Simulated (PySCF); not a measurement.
**C5H9F: NMR shifts in gas and solvents, part 1 of 2**

Aim: compute the NMR shifts of C5H9F (`FC1CCCC1`), and see what a dielectric continuum does where one was used.

The runs use PySCF 2.14.0, with density-fitted response routines of our own; the level of theory stands in each step. All values are computed, except where a source is named. Atoms count from 0, in the outputs and in this text.

**Experimental background.**

From Pretsch, Buehlmann, Badertscher, Structure Determination of Organic Compounds, 4th ed. (2009), for a solution: ¹³C shift of C1 against TMS 95.5 ppm; ¹³C shift of C2, C5 against TMS 32.8 ppm; ¹³C shift of C3, C4 against TMS 22.5 ppm.

The results are compared with them further down.

### Step 1. Starting geometry

15 atoms, charge 0, multiplicity 1; geometry from: GFN2-xTB. The atoms were then displaced at random by about 0.01 Å, so the start is not that level's minimum.

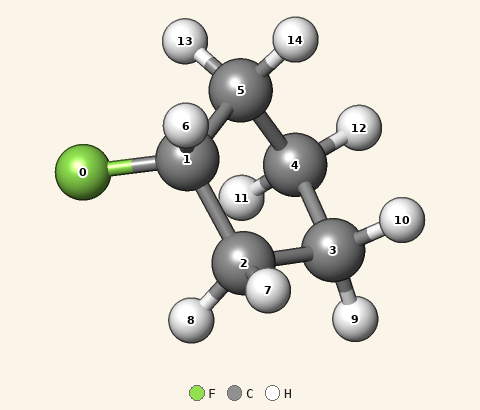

The starting geometry (fluorine green, carbon grey, hydrogen white), atoms numbered; sticks join atoms by distance.

### Step 2. Geometry optimisation at PBE0-D3(BJ)/def2-TZVP

Job settings and geometry (Å):

```
{"job": {"xc": "PBE0", "basis": "def2-TZVP", "d3": "d3bj", "grid": 2, "shake": 0.01, "kind": "geom"}, "charge": 0, "multiplicity": 1}
F      1.075510    -1.799650    -1.009510
C      0.750930    -1.015090     0.100240
C      1.174820     0.440800    -0.141810
C     -0.024340     1.296960     0.088350
C     -1.205150     0.350170    -0.292940
C     -0.763550    -0.970610     0.317230
H      1.299430    -1.497180     0.927180
H      2.032710     0.738110     0.513660
H      1.530060     0.536230    -1.147240
H     -0.049280     2.202750    -0.494590
H     -0.147460     1.570620     1.152730
H     -1.265000     0.270640    -1.360710
H     -2.193000     0.698660     0.093910
H     -1.252220    -1.832070    -0.142340
H     -0.978810    -1.007710     1.388580
```

Run with:

```sh
$ OMP_NUM_THREADS=1 python probes_run.py task.json out
```

One launch serves the whole session: the jobs run in the order shown.

Output:

```text
step   0  E = -295.58167998  max force = 0.034813
step   1  E = -295.58209708  max force = 0.013308
step   2  E = -295.58490246  max force = 0.004628
step   3  E = -295.58523783  max force = 0.002676
step   4  E = -295.58527978  max force = 0.000819
step   5  E = -295.58531762  max force = 0.001153
step   6  E = -295.58536135  max force = 0.002455
step   7  E = -295.58545690  max force = 0.003704
step   8  E = -295.58567248  max force = 0.004616
step   9  E = -295.58547193  max force = 0.005577
step  10  E = -295.58599484  max force = 0.002789
step  11  E = -295.58607501  max force = 0.001586
step  12  E = -295.58614349  max force = 0.000662
step  13  E = -295.58614825  max force = 0.000344
optimisation converged
```

Run time: 5.8 min. Hardware: 1 thread of Arm Neoverse V1, shared host; peak memory 1.2 GiB.

The steps of the relaxation: (the energy doesn't fall at every step)

| step | energy from step 0 (eV) | largest force component (eV/Å) |
| --- | --- | --- |
| 0 | 0.0000 | 1.7902 |
| 1 | -0.0113 | 0.6843 |
| 2 | -0.0877 | 0.2380 |
| 3 | -0.0968 | 0.1376 |
| 4 | -0.0980 | 0.0421 |
| 5 | -0.0990 | 0.0593 |
| 6 | -0.1002 | 0.1262 |
| 7 | -0.1028 | 0.1905 |
| 8 | -0.1086 | 0.2374 |
| 9 | -0.1032 | 0.2868 |
| 10 | -0.1174 | 0.1434 |
| 11 | -0.1196 | 0.0816 |
| 12 | -0.1215 | 0.0340 |
| 13 | -0.1216 | 0.0177 |

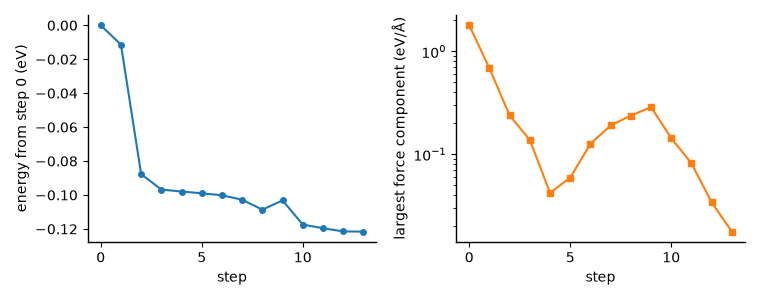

Energy and largest force along the relaxation.

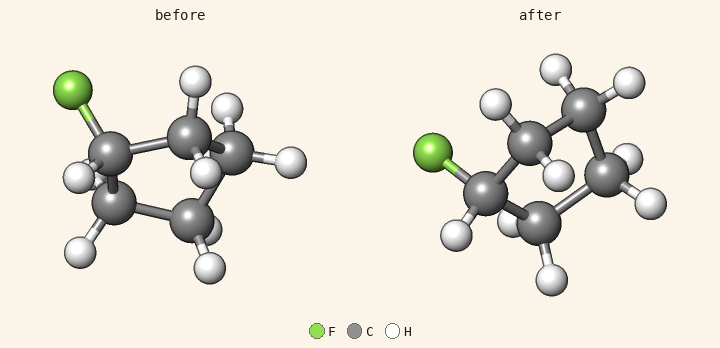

The geometry before (left) and after (right).

Distances of close pairs at the start and the end, largest changes first:

| bond | before (Å) | after (Å) | change (Å) |
| --- | --- | --- | --- |
| C2–C3 | 1.491 | 1.542 | +0.051 |
| C3–C4 | 1.561 | 1.529 | -0.032 |
| C2–H7 | 1.120 | 1.092 | -0.028 |
| C4–H12 | 1.117 | 1.091 | -0.025 |
| C4–H11 | 1.072 | 1.094 | +0.021 |
| C2–H8 | 1.071 | 1.091 | +0.021 |
| C1–C5 | 1.531 | 1.515 | -0.015 |
| C3–H9 | 1.077 | 1.091 | +0.013 |

The final coordinates are the input of the step that follows.

```csv
at the end point,value
point group (found at 0.08 Å tolerance),C1
"rotational constants (GHz, main isotopes)","5.436, 3.439, 2.721"
dipole moment (D),1.83
```

### Step 3. Nuclear shieldings: PBE0/pcSseg-2

Job settings and geometry (Å):

```
{"job": {"kind": "nmr", "xc": "PBE0", "basis": "pcSseg-2"}, "charge": 0, "multiplicity": 1}
F      1.949573    -0.629006    -0.734849
C      1.173179    -0.267516     0.370379
C      0.595424     1.127862     0.136712
C     -0.871681     0.917701    -0.288841
C     -0.990314    -0.580718    -0.570160
C     -0.024850    -1.192884     0.438466
H      1.833812    -0.331977     1.238107
H      0.674144     1.739185     1.037659
H      1.187982     1.618363    -0.637253
H     -1.152624     1.533058    -1.144595
H     -1.539696     1.189125     0.533520
H     -0.645749    -0.806433    -1.583152
H     -2.011213    -0.954553    -0.475965
H      0.252192    -2.229056     0.239131
H     -0.451046    -1.141806     1.446669
```

With the program's defaults for keys left out, this is: GIAO PBE0/pcSseg-2 NMR shielding, non-relativistic, gas phase.

Output:

```text
coarse grid: 12096 points
cycle   1  E = -295.5120696968  dE =  6.269e-01  |g| = 5.603e-01  |ddm| = 2.464e+00
cycle   2  E = -295.4697312087  dE =  4.234e-02  |g| = 7.764e-01  |ddm| = 9.641e-01
cycle   3  E = -295.5736472155  dE = -1.039e-01  |g| = 6.664e-02  |ddm| = 5.993e-01
cycle   4  E = -295.5741828725  dE = -5.357e-04  |g| = 3.593e-02  |ddm| = 5.522e-02
cycle   5  E = -295.5744431803  dE = -2.603e-04  |g| = 6.498e-03  |ddm| = 2.752e-02
cycle   6  E = -295.5744512247  dE = -8.044e-06  |g| = 1.247e-03  |ddm| = 5.100e-03
final grid: 115992 points
cycle   7  E = -295.5772709600  dE = -1.308e-04  |g| = 9.351e-03  |ddm| = 7.574e-02
cycle   8  E = -295.5772546400  dE =  1.632e-05  |g| = 1.290e-02  |ddm| = 1.459e-02
cycle   9  E = -295.5772919610  dE = -3.732e-05  |g| = 1.012e-03  |ddm| = 8.388e-03
cycle  10  E = -295.5772920793  dE = -1.183e-07  |g| = 5.427e-04  |ddm| = 1.079e-03
cycle  11  E = -295.5772921236  dE = -4.432e-08  |g| = 6.478e-05  |ddm| = 3.581e-04
cycle  12  E = -295.5772921243  dE = -7.549e-10  |g| = 1.275e-05  |ddm| = 5.897e-05
converged SCF energy = -295.5772921243

GIAO shielding tensors (ppm)
atom      isotropic    diamagn.    paramagn.     s11        s22        s33       span
  0 F      357.464     468.413    -110.948    284.960    360.695    426.738    141.779
  1 C       83.784     239.509    -155.725     49.166     73.107    129.079     79.914
  2 C      149.709     245.390     -95.681    126.405    148.181    174.541     48.136
  3 C      158.284     243.879     -85.595    131.721    167.776    175.355     43.634
  4 C      157.813     244.871     -87.058    132.314    167.394    173.731     41.417
  5 C      146.231     246.312    -100.082    128.979    149.444    160.270     31.290
  6 H       26.408      29.450      -3.042     23.245     26.057     29.922      6.677
  7 H       29.527      30.147      -0.620     24.600     27.959     36.022     11.422
  8 H       29.662      30.056      -0.395     25.297     28.036     35.652     10.355
  9 H       29.615      29.369       0.246     24.956     27.274     36.614     11.658
 10 H       30.114      30.718      -0.604     24.681     28.319     37.342     12.661
 11 H       29.719      31.030      -1.311     25.666     27.375     36.115     10.449
 12 H       29.857      29.438       0.419     25.150     27.290     37.131     11.981
 13 H       29.460      29.318       0.142     25.514     26.939     35.928     10.415
 14 H       30.230      31.317      -1.086     25.918     27.711     37.063     11.145
```

Wall time 51 s (1 thread of Arm Neoverse V1, shared host); peak memory 1.4 GiB.

The references, computed at this level on geometries of the same kind, shield at (ppm): ¹H TMS 31.52, ¹³C TMS 186.0, ¹⁹F CFCl3 174.3. Their shielding less the atom's gives the shift. The references are single molecules in the gas phase, so shifts against H2O, NH3, PH3, H3PO4 or CFCl3 are not on the usual liquid scales and can be off by tens of ppm. Atoms listed in one row are averaged.

| atoms | environment | σ (ppm) | δ (ppm) | measured |
| --- | --- | --- | --- | --- |
| C1 | sp3 CH bonded to F | 83.8 | 102.2 | 95.5 |
| C2, C5 | sp3 CH2 in a ring | 148.0 | 38.1 | 32.8 |
| C3, C4 | sp3 CH2 in a ring | 158.0 | 28.0 | 22.5 |
| H6 | hydrogen on an sp3 CH bonded to F | 26.41 | 5.12 | – |
| H8, H13 | hydrogen on an sp3 CH2 in a ring | 29.56 | 1.96 | – |
| H9, H11 | hydrogen on an sp3 CH2 in a ring | 29.67 | 1.86 | – |
| H7, H14 | hydrogen on an sp3 CH2 in a ring | 29.88 | 1.64 | – |
| H10, H12 | hydrogen on an sp3 CH2 in a ring | 29.99 | 1.54 | – |
| F0 | fluorine on an sp3 carbon | 357.5 | -183.2 | – |

Measured data from: solution, not stated per compound (mostly CDCl3 or CCl4); Pretsch, Buehlmann, Badertscher, Structure Determination of Organic Compounds, 4th ed. (2009), against TMS.

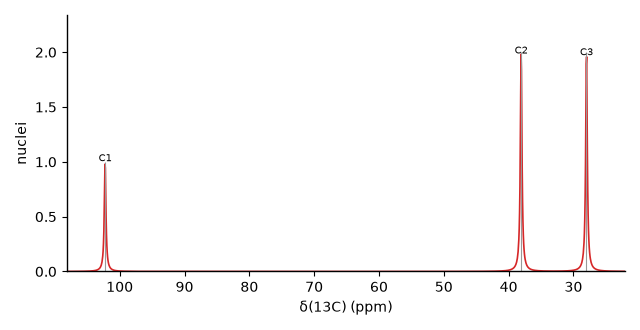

¹³C lines at the computed shifts, without couplings. Lines are broadened to a width of 0.30 ppm (Lorentzian).

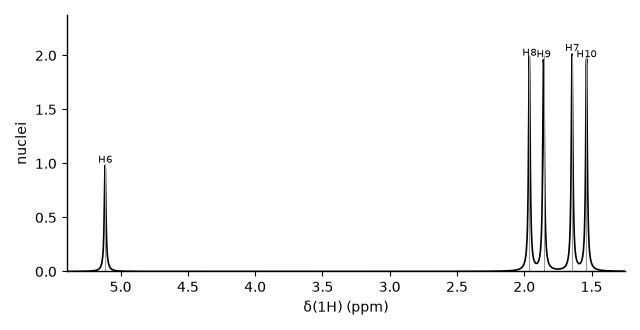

¹H lines at the computed shifts, without couplings. Lines are broadened to a width of 0.01 ppm (Lorentzian).

The run also stored atomic charges by several schemes (e):

| atoms | Mulliken | IAO | Hirshfeld | ESP fit |
| --- | --- | --- | --- | --- |
| F0 | -0.33 | -0.35 | -0.13 | -0.29 |
| C1 | 0.27 | 0.18 | 0.06 | 0.26 |
| C2, C5 | -0.07 | -0.29 | -0.09 | -0.12 |
| C3, C4 | -0.08 | -0.27 | -0.08 | -0.03 |

ESP fit charges:

F0 -0.29; C1 0.26; C2 -0.12; C3 -0.03; C4 -0.02; C5 -0.12; H6 0.02; H7 0.03; H8 0.07; H9 0.02; H10 0.03; H11 0.05; H12 0.01; H13 0.05; H14 0.05

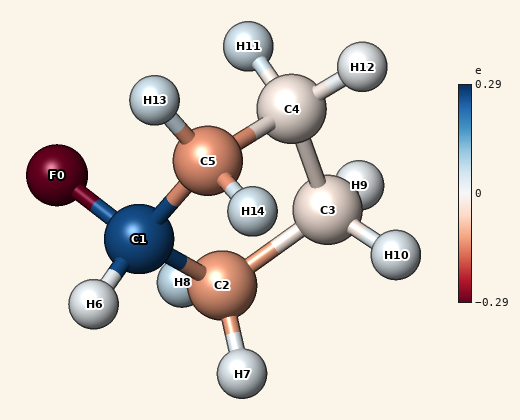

ESP fit charges, as colours on the atoms.

Mayer bond orders: F0–C1 0.86, C1–C2 1.02, C2–C3 1.00, C3–C4 0.99, C4–C5 0.96, C5–C1 1.00.

Ring of atoms C1, C2, C3, C4, C5: NICS(0) -5.1, NICS(1) -3.7, NICS(1)zz -4.2 ppm (means of both faces).

### Step 4. Nuclear shieldings: KT3/pcSseg-2

The job, as its differences from that of step 3:

```diff
@@ -1,2 +1,2 @@
-{"job": {"kind": "nmr", "xc": "PBE0", "basis": "pcSseg-2"}, "charge": 0, "multiplicity": 1}
+{"job": {"kind": "nmr", "xc": "KT3", "basis": "pcSseg-2", "pop": false}, "charge": 0, "multiplicity": 1}
 F      1.949573    -0.629006    -0.734849
```

Method: GIAO KT3/pcSseg-2 NMR shielding, non-relativistic, gas phase.

Output:

```text
coarse grid: 12096 points
cycle   1  E = -300.1695254515  dE =  4.687e-01  |g| = 7.595e-01  |ddm| = 2.483e+00
cycle   2  E = -299.9152045239  dE =  2.543e-01  |g| = 1.393e+00  |ddm| = 2.590e+00
cycle   3  E = -300.2837743093  dE = -3.686e-01  |g| = 1.409e-01  |ddm| = 2.151e+00
cycle   4  E = -300.2868278715  dE = -3.054e-03  |g| = 7.133e-02  |ddm| = 1.581e-01
cycle   5  E = -300.2878769099  dE = -1.049e-03  |g| = 1.530e-02  |ddm| = 5.818e-02
cycle   6  E = -300.2879229749  dE = -4.607e-05  |g| = 4.190e-03  |ddm| = 1.338e-02
cycle   7  E = -300.2879266355  dE = -3.661e-06  |g| = 1.162e-03  |ddm| = 3.809e-03
final grid: 115992 points
cycle   8  E = -300.2961759422  dE = -4.879e-04  |g| = 1.715e-02  |ddm| = 2.066e-01
cycle   9  E = -300.2960685439  dE =  1.074e-04  |g| = 3.126e-02  |ddm| = 3.441e-02
cycle  10  E = -300.2962146789  dE = -1.461e-04  |g| = 1.891e-03  |ddm| = 2.441e-02
cycle  11  E = -300.2962151372  dE = -4.583e-07  |g| = 1.035e-03  |ddm| = 1.975e-03
cycle  12  E = -300.2962154025  dE = -2.653e-07  |g| = 1.483e-04  |ddm| = 9.506e-04
cycle  13  E = -300.2962154071  dE = -4.562e-09  |g| = 4.310e-05  |ddm| = 1.869e-04
cycle  14  E = -300.2962154075  dE = -4.326e-10  |g| = 1.178e-05  |ddm| = 4.530e-05
converged SCF energy = -300.2962154075

GIAO shielding tensors (ppm)
atom      isotropic    diamagn.    paramagn.     s11        s22        s33       span
  0 F      339.690     470.056    -130.366    264.050    344.771    410.249    146.199
  1 C       81.947     239.947    -158.000     47.414     71.688    126.739     79.325
  2 C      146.675     245.708     -99.033    124.308    145.327    170.390     46.082
  3 C      154.530     244.171     -89.640    129.116    163.468    171.007     41.891
  4 C      154.118     245.226     -91.108    129.793    162.731    169.829     40.036
  5 C      143.612     247.086    -103.475    127.062    146.794    156.979     29.917
  6 H       26.358      28.978      -2.619     23.267     26.081     29.726      6.459
  7 H       29.554      30.054      -0.500     24.839     28.095     35.727     10.888
  8 H       29.739      30.073      -0.334     25.544     28.282     35.391      9.847
  9 H       29.622      29.094       0.528     25.163     27.493     36.211     11.048
 10 H       30.202      30.863      -0.661     24.883     28.558     37.165     12.281
 11 H       29.805      31.354      -1.548     25.840     27.597     35.980     10.140
 12 H       29.884      29.087       0.797     25.367     27.553     36.733     11.366
 13 H       29.494      29.063       0.432     25.770     27.140     35.573      9.804
 14 H       30.284      31.711      -1.427     26.103     27.849     36.900     10.797
```

It took 74 s on 1 thread of Arm Neoverse V1, shared host; peak memory 1.2 GiB.

In short: δ C1 101.3, C2 38.1, C3 28.9, F0 -194.2, H6 5.27, H8 2.01 ppm (means over like atoms).

(Continued in part 2 of 2.)
